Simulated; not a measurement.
# SrNbO₃: zone-centre modes as displacements

SrNbO₃, tetragonal, space group P4/mbm (No. 127). The arrows show how the atoms move in three of the vibrations at the zone centre; half a period later all arrows turn round. Modes computed with PBEsol by linear response (a plane-wave cutoff of 420 eV and 6 × 6 × 10 k-points), at the computed lattice constants.

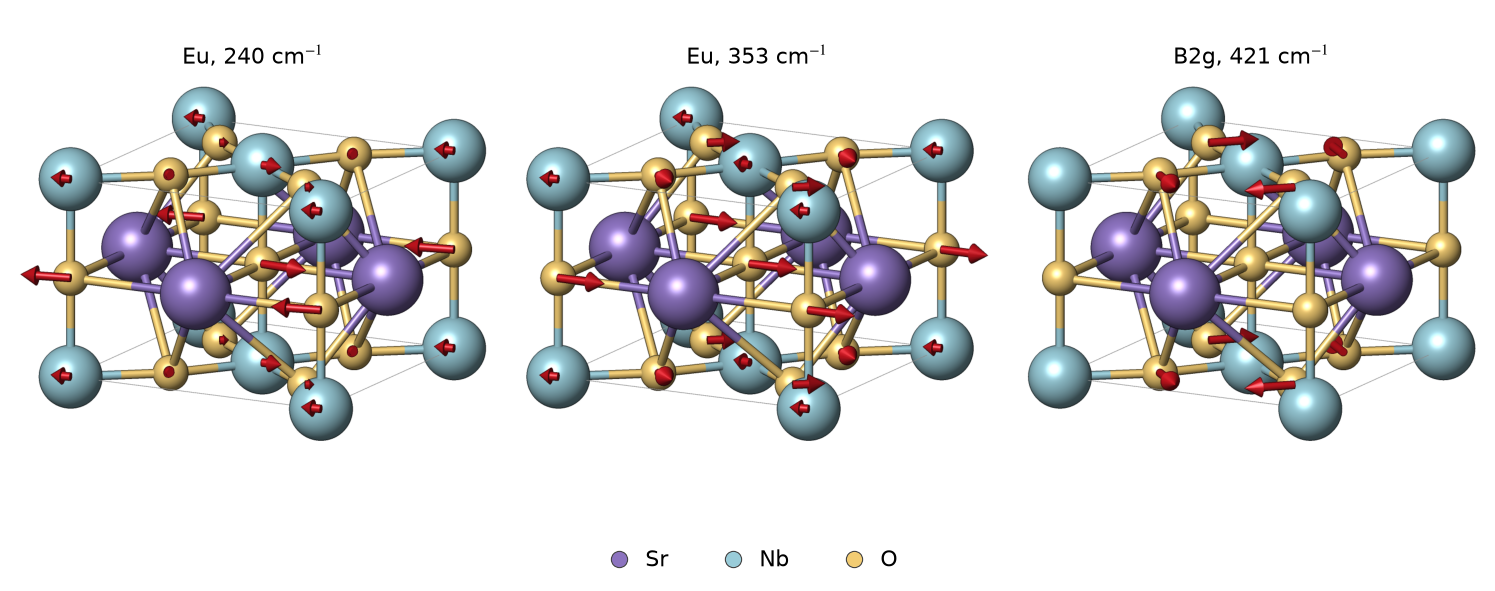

- The Eu mode at 240 cm⁻¹ is twofold, so the motion can also point elsewhere; in it O has 50 % of the kinetic energy.
- The Eu mode at 353 cm⁻¹ is twofold, so the motion can also point elsewhere; in it O has 67 % of the kinetic energy.
- The B2g mode at 421 cm⁻¹: the Sr atoms and the Nb atoms stay at rest and the O atoms move.

The structure is taken as given: this run doesn't tell whether it is the form that the compound takes at room conditions.

Run time: 93 s on 4 threads of Intel Xeon 6975P-C (Granite Rapids), shared host (DFPT phonons, PBEsol, SrNbO3, 10 atoms, k-mesh 6×6×10, cutoff 420 eV).
